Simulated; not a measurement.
# LiF (Fm-3m): Sn_Li, q = 0, part 2 of 2

Aim: the structure, spin and electronic states of Sn_Li in LiF (Fm-3m) with charge 0. The model is a cell of 54 host atoms with 1 Li taken out and 1 Sn put in.

Plane-wave PAW DFT, PBEsol; relaxation and single points of a defect supercell.

So far: Set-up; Relaxing the atoms, PBEsol.

## 3. Single point on the relaxed structure

Level of this step: plane-wave PAW DFT, PBEsol; single point of a neutral defect supercell on the structure relaxed with PBEsol; PAW set soft_1.

The relaxed structure is kept and the sampling changed to a 2×2×2 shifted mesh. This run also reports how far each state near the gap is spread, and the spin density at the nuclei.

The sampling is now a 2×2×2 shifted mesh.

File q0_M1.point/input.yaml:

```yaml
crystal:
  checkpoint: "../q0_M1.relax.run"
  host: checkpoint
basis:
  ecutwfc: 420
  xc_grid: 2
hamiltonian:
  xc: pbesol
  pseudopotentials: { kind: paw, paw: { folder: soft_1 }, xc_functional: pbe }
kpoints:
  mp_grid: { grid: [2, 2, 2], shift: [0.5, 0.5, 0.5] }
magnetization:
  spin_polarized: true
  initial_magnetization: 1
  spin_locking: { lock_magnetization: hard }
scf:
  occupations: { method: fermi_dirac, width: 0.01 }
  max_iter: 80
output:
  forces: true
  eigenvalues: true
  charged_corrections:
    epsilon: 2.09
    static_epsilon: 9.46
    defect_position: [0.666667, 0.666667, 0.333333]
  eigenstates: { localisation: true }
  populations: true
  efg: {}
checkpoint:
  read: "../q0_M1.relax.run"
  write: "../q0_M1.point.run"
  compress: false
  write_wavefunctions: false
  write_every: 100000
```

The run is started by

```sh
> dft run input.yaml --threads 4 --pin off --max-ram 7536MiB --backend cpu --events-out ev --progress --plain --runs-dir out
```

Numbers of over 12 decimals in the logs are rounded to 6 here.

The program printed:

```text
[...]
crystal.checkpoint: the structure is that of <dir>, a `relax` run, at its step 9: its result, under pbesol at a charge of 0 e; 54 atoms read, 0 with a starting moment; crystal.structure_sha256 for this input is
Sn: output.efg is read without spin–orbit coupling, which moves field gradients at and beside such atoms by some per cent and up to a factor of two; PAW files take it under magnetization.noncollinear and magnetization.spin_orbit
[...]
Crystal: 54 atoms, lattice volume = 434.138 Å³
Basis set: ecut = 420 eV, 8441 PW (Γ), exchange–correlation on 120×120×120 points (8 copies of the dense FFT grid, shifted against one another)
Bands: 195, of which v1, the nominal top of the filled ones, is band 141 counted from 1 (140 counted from 0)
Symmetry: 1 space group operations
[...]
k-points: 4 of 8 (time reversal used)
[...]
Stability of the state it starts from, as read at its close in the collinear treatment: not read negative (Ritz values of 1 − χ₀K, real part plus size of imaginary part, from 1.0 to 1.2, by its mixing steps under no symmetry); [...]
Starting moments: Σ|m| = 1 μB on 54 of 54 sites; this step starts from the density that it was given
[...]
iter 1 solved again at ethr=8.56e-7 eV; its pass at ethr=3.10e-3 eV (dr2=2.40e-3 eV) is discarded
[...]
SCF iter   7: F=-32915.413986 eV  HF=-32915.413986 eV  |F-HF|=2.62e-10  |Δ(HF+E_count)|=   5.49e-8  Δρ=5.19e-7 (↑4.27e-7 ↓5.19e-7)  dr2=2.82e-9  dr2_m=1.48e-10  M=1.000 μB ∫|m|=1.033 μB  ethr=3.56e-11  ⟨swp⟩=15.9  Hψ=7840  notcnv=0
SCF 1 converged in 7 iterations: F = -32915.413986 eV  dr2 = 2.82e-9
[...]
SCF converged after 7 iterations
[...]
Magnetization: 1.0000 μB (141.0000 up, 140.0000 down)
Absolute magnetization: 1.0390 μB (∫|ρ↑−ρ↓|, with the PAW one-centre terms)
[...]
Per-site moments (μB) at R_I (Å): [(0.000330341, 0.737385), (0.000939272, 0.794612), (0.000195819, 0.816557), [... 51 left out ...]
Free energy (F): -32915.413986 eV
[...]
Internal energy: -32915.413986 eV  (E = F + TS)
E sigma→0 (E₀):  -32915.413986 eV
Fermi energy:    8.876404 (↑ 9.096414, ↓ 7.134424) eV
[...]
--- Forces (eV/Å), atoms counted from 1 ---
  atom   1  Li    -0.00095903    -0.00030273    -0.01014104
  atom   2  F      0.00646944     0.00592141     0.00238864
  [... 12 atoms left out ...]
  atom  15  Li     0.00401005    -0.01959904    -0.02128590
  [... 12 atoms left out ...]
  atom  28  F      0.00763304     0.00701719    -0.04950277
  [... 3 atoms left out ...]
  atom  32  F      0.00017003    -0.05187999     0.00392794
  [... 1 atom left out ...]
  atom  34  F      0.05908718    -0.00756773    -0.00865501
  [... 4 atoms left out ...]
  atom  39  Li    -0.02148720     0.00354791    -0.02242835
  [... 4 atoms left out ...]
  atom  44  F     -0.05347219     0.00487877     0.00671637
  [... 1 atom left out ...]
  atom  46  F     -0.00650113     0.05748208    -0.00725392
  [... 3 atoms left out ...]
  atom  50  F     -0.00696606    -0.00396657     0.06144974
  atom  51  Sn    -0.00221336    -0.00431038    -0.00131915
  [... 1 atom left out ...]
  atom  53  Li    -0.02072183    -0.02105459     0.00400022
  [... 1 atom left out ...]
  max |Σ_I F_I| component: 5.80e-7 eV/Å
--- PAW observables at the nuclei: V_zz in 10²¹ V/m², potentials from the cell's mean, atoms counted from 1 ---
  [... 28 lines on atoms farther from the defect left out ...]
  atom  15  Li V_zz =    -0.047774   η = 0.8046   by run symmetry: allowed
            electrostatic potential = -167.317031 V   contact ρ = 92.993980 e/Å³   contact ρ_s (e/Å³): all electrons +0.057153, valence +0.056744
  [... 24 lines on atoms farther from the defect left out ...]
  atom  28  F  V_zz =    -2.376936   η = 0.4235   by run symmetry: allowed
[...]
atom  32  F  V_zz =    -2.390211   η = 0.4273   by run symmetry: allowed
[...]
atom  34  F  V_zz =    -2.340522   η = 0.4058   by run symmetry: allowed
[...]
atom  39  Li V_zz =    -0.047537   η = 0.8384   by run symmetry: allowed
[...]
atom  44  F  V_zz =    -2.382438   η = 0.4273   by run symmetry: allowed
[...]
atom  46  F  V_zz =    -2.351539   η = 0.4025   by run symmetry: allowed
[...]
atom  50  F  V_zz =    -2.343928   η = 0.4102   by run symmetry: allowed
[...]
atom  51  Sn V_zz =   -60.023346   η = 0.0003   by run symmetry: allowed
[...]
atom  53  Li V_zz =    -0.047533   η = 0.8141   by run symmetry: allowed
[...]
--- Band table (eV; the first three rows and the last of 8) ---
[...]
[... further k-points left out ...]
--- Löwdin populations: 54 sites ---
  site symbol       q [e]    m [muB]
     0     Li      2.2206     0.0006
     1      F      7.7207     0.0007
  [... 12 atoms left out ...]
    14     Li      2.2349     0.0125
  [... 12 atoms left out ...]
    27      F      7.6509     0.0230
  [... 3 atoms left out ...]
    31      F      7.6510     0.0232
  [... 1 atom left out ...]
    33      F      7.6531     0.0235
  [... 4 atoms left out ...]
    38     Li      2.2348     0.0124
  [... 4 atoms left out ...]
    43      F      7.6507     0.0231
  [... 1 atom left out ...]
    45      F      7.6533     0.0238
  [... 3 atoms left out ...]
    49      F      7.6529     0.0235
    50     Sn     13.5001     0.7085
  [... 1 atom left out ...]
    52     Li      2.2349     0.0125
  [... 1 atom left out ...]
  spilling = 0.005797 (of n_electrons = 281.000000)
```

Run time: 55 s. Hardware: 4 threads of Arm Neoverse V1, shared host; peak memory 2 GiB.

Under PBEsol at a 2×2×2 shifted mesh the largest force component on this structure is 0.06 eV/Å.

States next to the filling edge at the first k-point, on the run's own zero (eigenstates.tsv). The participation number counts the atoms that a state is spread over, of 54; bands count from 0.

| spin | band | energy (eV) | occupation | participation | largest share on | share |
| --- | --- | --- | --- | --- | --- | --- |
| down | 134 | 1.714 | 1.00 | 15.9 | F12 | 0.09 |
| down | 135 | 1.746 | 1.00 | 13.4 | F18 | 0.15 |
| down | 136 | 1.749 | 1.00 | 12.7 | F46 | 0.14 |
| down | 137 | 1.773 | 1.00 | 16.7 | F12 | 0.14 |
| down | 138 | 1.775 | 1.00 | 16.5 | F2 | 0.12 |
| down | 139 | 4.855 | 1.00 | 5.3 | Sn51 | 0.38 |
| down | 140 | 9.280 | 0.00 | 7.5 | Sn51 | 0.33 |
| down | 141 | 9.991 | 0.00 | 7.1 | Sn51 | 0.33 |
| down | 142 | 9.995 | 0.00 | 7.1 | Sn51 | 0.33 |
| down | 143 | 11.400 | 0.00 | 45.0 | F6 | 0.04 |
| down | 144 | 12.330 | 0.00 | 45.8 | F26 | 0.04 |
| up | 135 | 1.710 | 1.00 | 15.6 | F18 | 0.12 |
| up | 136 | 1.712 | 1.00 | 13.3 | F4 | 0.13 |
| up | 137 | 1.748 | 1.00 | 18.6 | F12 | 0.12 |
| up | 138 | 1.749 | 1.00 | 18.6 | F2 | 0.11 |
| up | 139 | 4.562 | 1.00 | 5.7 | Sn51 | 0.36 |
| up | 140 | 8.367 | 1.00 | 7.2 | Sn51 | 0.34 |
| up | 141 | 9.788 | 0.00 | 7.1 | Sn51 | 0.33 |
| up | 142 | 9.793 | 0.00 | 7.1 | Sn51 | 0.33 |
| up | 143 | 11.378 | 0.00 | 45.2 | F6 | 0.04 |
| up | 144 | 12.257 | 0.00 | 41.5 | F26 | 0.05 |
| up | 145 | 12.383 | 0.00 | 47.1 | F52 | 0.03 |

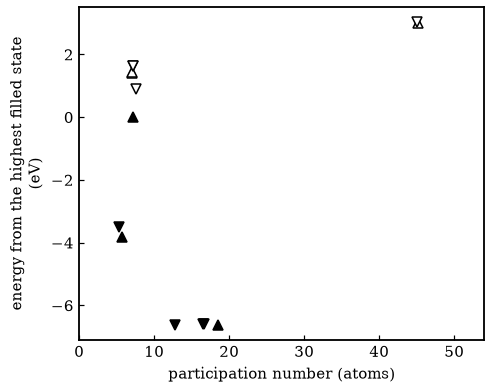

States next to the filling edge at the first k-point: energy against spread. Filled marks are occupied, open marks empty; triangles up and down are the spins.

Under PBEsol at the first k-point of a 2×2×2 shifted mesh, the highest filled state is spin up, spread over 7 of 54 atoms, and the lowest empty one, 0.91 eV above it, is spin down, spread over 8 of 54 atoms.

Löwdin populations of the atoms near the centre, and their excess over far atoms of the same element, which can also hold differences between inequivalent host sites (the log counts sites from 0):

```csv
atom,distance from the centre (Å),electrons,excess
Sn51,0.02,13.500,-
F34,2.31,7.653,-0.067
F46,2.31,7.653,-0.067
F50,2.31,7.653,-0.067
F28,2.32,7.651,-0.069
F32,2.32,7.651,-0.069
F44,2.32,7.651,-0.069
Li53,2.89,2.235,0.015
```

The largest moments in the atoms' spheres: Sn51 0.12, F46 0.03, F50 0.03, F34 0.03, F32 0.03, F44 0.03 μB.

Contact couplings A = (2/3) μ0 ge μB gN μN ρs / (2S h), for each element's most abundant magnetic isotope:

| atom | isotope | distance from the centre (Å) | contact spin density (e/Å³) | A (MHz) |
| --- | --- | --- | --- | --- |
| Sn51 | 119Sn | 0.02 | -3.56 | 883.5 |
| F46 | 19F | 2.31 | 0.659 | 411.1 |
| F34 | 19F | 2.31 | 0.651 | 406.0 |
| F50 | 19F | 2.31 | 0.650 | 405.5 |
| F32 | 19F | 2.32 | 0.621 | 386.9 |
| F44 | 19F | 2.32 | 0.613 | 382.2 |
| F28 | 19F | 2.32 | 0.612 | 381.8 |
| F26 | 19F | 3.47 | 0.363 | 226.5 |
| F52 | 19F | 3.46 | 0.323 | 201.6 |
| F42 | 19F | 4.48 | 0.0273 | 17.0 |

From the caveats of place-levels on the PBEsol run of this state at a 2×2×2 shifted mesh, each cut to its opening words:

- charge 0 (1 μB): its alignment with the host at atomic sites is doubtful: the cell is too small to show whether the defect's potential has decayed: take a larger one

## 4. Outcome

* charge: 0
* total moment: 1.00 μB, locked in the input
* energy gained in the first finished relaxation of this state as set up: 5.59 eV, from the randomly displaced start
* largest displacement from the ideal sites: 0.38 Å
* neighbours of Sn51: F 2.31, F 2.31, F 2.31, F 2.32, F 2.32, F 2.32 Å
* move of Sn51 off its site: 0.02 Å
* highest filled state at the first k-point: spin up, spread over 7 of 54 atoms
* lowest empty state at the first k-point: 0.91 eV above it, spin down, spread over 8 of 54 atoms
* largest contact hyperfine coupling: 884 MHz (119Sn, Sn51)

At charge 0 the cell relaxes by 5.59 eV from its start (a figure that depends in part on that start) in its first finished relaxation; after the last one (PBEsol) atoms stand up to 0.38 Å from the ideal sites; at the first k-point the highest filled state is spread over 7 of 54 atoms and the lowest empty one lies 0.91 eV above it. place-levels (PBEsol) holds charge 0 at 1 μB, and puts (+1/0) at 6.91 eV and (0/−1) at 7.44 eV above the valence top, with a gap of 9.06 eV. The energy fell by 5.587 eV from the randomly displaced start; against the sites as typed, F32 ends farthest off, by 0.38 Å, once the mean shift is taken out. Limits: the images are only 8.5 Å apart; PBEsol makes the gap too small and tends to spread out bound carriers; spin–orbit coupling, which can matter with heavy atoms, is left out.

[Logs are printed without paths, hosts, clocks, repeated set-up lines and the standing remarks that a program may print on its own settings, such as how far it seeks lower states.]

[Hosts, paths, dates, database ids (printed as entryN), source tags and the programs' standing remarks are cut or masked in the printed files.]

[A defect's name tells the site on which it was built; relaxed atoms can leave that site.]

[For some hosts the program warned that the k-mesh of the response run may be too coarse for force constants and the static dielectric constant; such warnings are not shown here.]
